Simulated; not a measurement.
# Gd₂In: which moments are parallel?

Gd₂In in the hexagonal space group P6₃/mmc. Collinear spins, PBEsol+U. Red arrows stand for moments up, blue ones for moments down; the arrows' direction in space is only a way to draw them. Other atoms are drawn small. Thin lines mark a cell that repeats in the calculation.

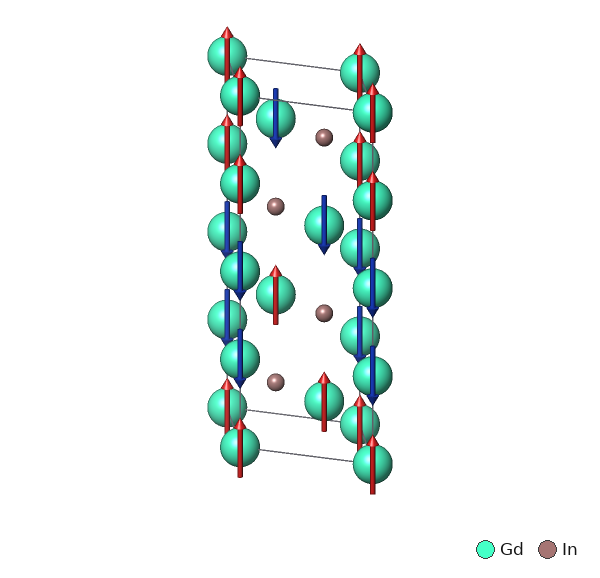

The Gd atoms carry 7.09 to 7.46 μB each, as the program attributes them to the atoms. Counted once each, as many moments point up as down, so the order is antiferromagnetic; the picture shows some atoms more than once. Whether this order is the lowest in energy takes runs of other orders to tell.

Run time: 57 s on 4 threads of Intel Xeon Platinum 8259CL at 2.50GHz (Skylake/Cascade Lake), shared host (SCF, PBEsol+U, spin-polarised, Gd2In, 12 atoms, k-mesh 8×8×3, cutoff 420 eV).
